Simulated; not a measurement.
# EuAuSb: which moments are parallel?

EuAuSb in the hexagonal space group P6₃/mmc. Collinear spins, PBE. Arrows show the moments; their direction in space is only a way to draw them. Other atoms are drawn small. Thin lines mark a cell that repeats in the calculation.

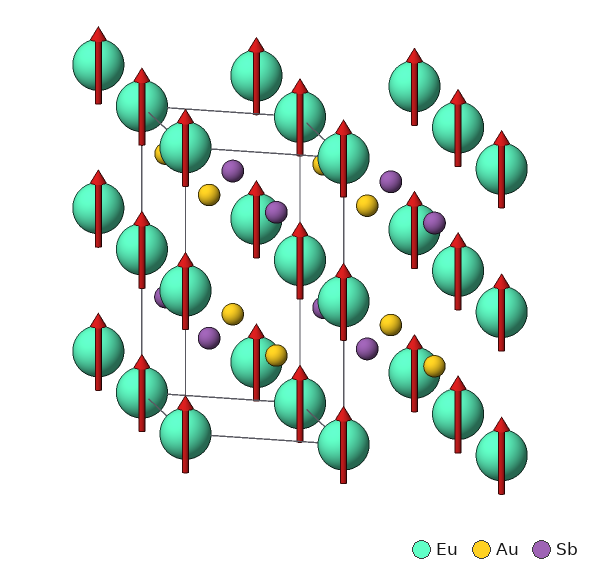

The Eu atoms carry 6.83 μB each, as the program attributes them to the atoms. All Eu moments point the same way: the order is ferromagnetic. Whether this order is the lowest in energy takes runs of other orders to tell.

Run time: 96 s on 4 threads of AMD EPYC 9R14 (Zen 4), shared host (SCF and magnetic anisotropy, from a saved state, PBE, spin-polarised, EuSbAu, 6 atoms, k-mesh 8×8×4, cutoff 420 eV). The earlier runs whose files it reads are not counted.
